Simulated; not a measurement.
# 1T-PtS₂ trilayer: projected density of states

1T-PtS₂ trilayer; a = 3.543 Å in the plane. A PBEsol calculation by the program (a plane-wave cutoff of 420 eV and 12 × 12 × 1 k-points). The curves are smoothed (Gaussian, σ = 0.11 eV). Zero is the top of the valence band.

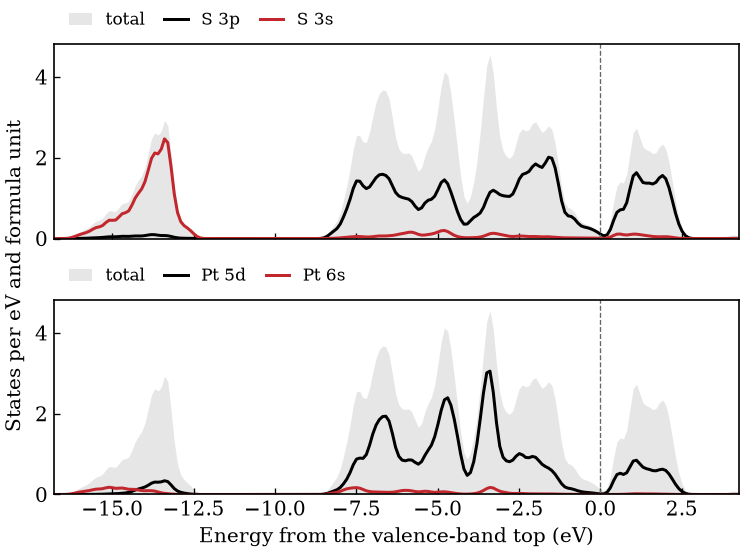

At the top of the valence band, within 1 eV of its edge, the states are mainly S 3p (76 %) with Pt 5d (17 %). Above the gap of 0.4 eV, the first 1.5 eV of empty states are a mix of S 3p (59 %) and Pt 5d (31 %). On a band path, which meets the edges better than this mesh, the gap is 0.3 eV. Two groups of filled states stand apart in the plot, 4.0 eV from each other: 18 electrons per formula unit between −8.4 and 0.0 eV (S 3p and Pt 5d lead) and 4 electrons per formula unit between −16.2 and −12.4 eV (S 3s leads). The highest peak of filled states in the plot, at about −3.4 eV, is mainly Pt 5d (66 %) with S 3p (26 %).

PBEsol as a rule gives too small a gap. The run has no spin–orbit coupling, which matters for Pt.

Run time: 39 s on 4 threads of Intel Xeon at 2.50GHz (Skylake/Cascade Lake), shared host (SCF, states at listed k-points and DOS, PBEsol, PtS2, 9 atoms, k-mesh 12×12×1, cutoff 420 eV).
